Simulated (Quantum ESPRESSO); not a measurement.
# Au: Eliashberg function

Gold (Au) in the cubic space group Fm3̄m, a = 4.153 Å. Computed with PBE in Quantum ESPRESSO: phonons by linear response on 4 × 4 × 4 wavevectors, at the computed lattice constants.

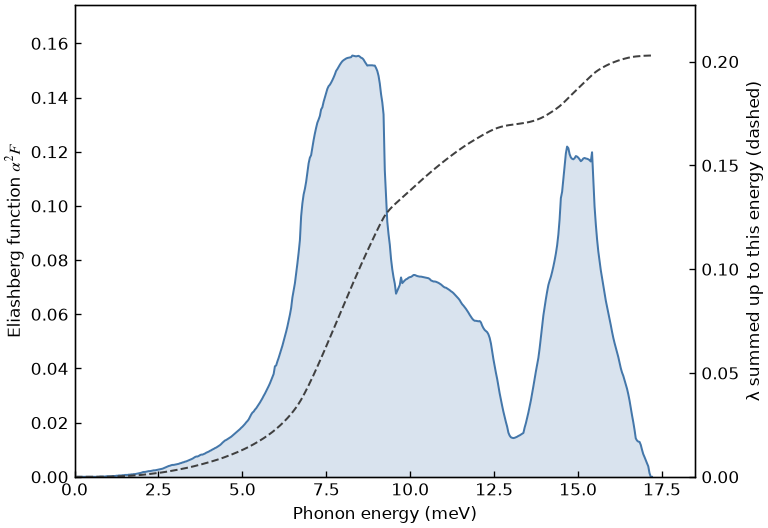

α²F counts the phonons at each energy, weighted by how strongly they scatter electrons at the Fermi level; λ is twice the integral of α²F(ω)/ω. The dashed line ends at λ = 0.20. Phonons under 8.5 meV supply half of it. The logarithmic mean of the phonon energies, weighted by the coupling, is 8.6 meV.

Spin–orbit coupling is left out; with Au in the crystal it can change these values noticeably.

Measured cost of this study's runs, whether or not they are used above (PBE, Au, 1 atom, k-mesh 16×16×16, cutoff 40 Ry, q-mesh 4×4×4), on shared hosts:

| program | run | hardware | wall time |
| --- | --- | --- | --- |
| Quantum ESPRESSO's ph.x | phonons by linear response | 4 MPI ranks of Arm Neoverse V2 | 26 min |
| Quantum ESPRESSO's matdyn.x | phonon density of states, Eliashberg function | 1 thread of Arm Neoverse V2 | 16 s |

Each time is that of one step. Some steps read the files of earlier runs, which need not all be listed here.

[This study's Quantum ESPRESSO runs used version 7.5.]
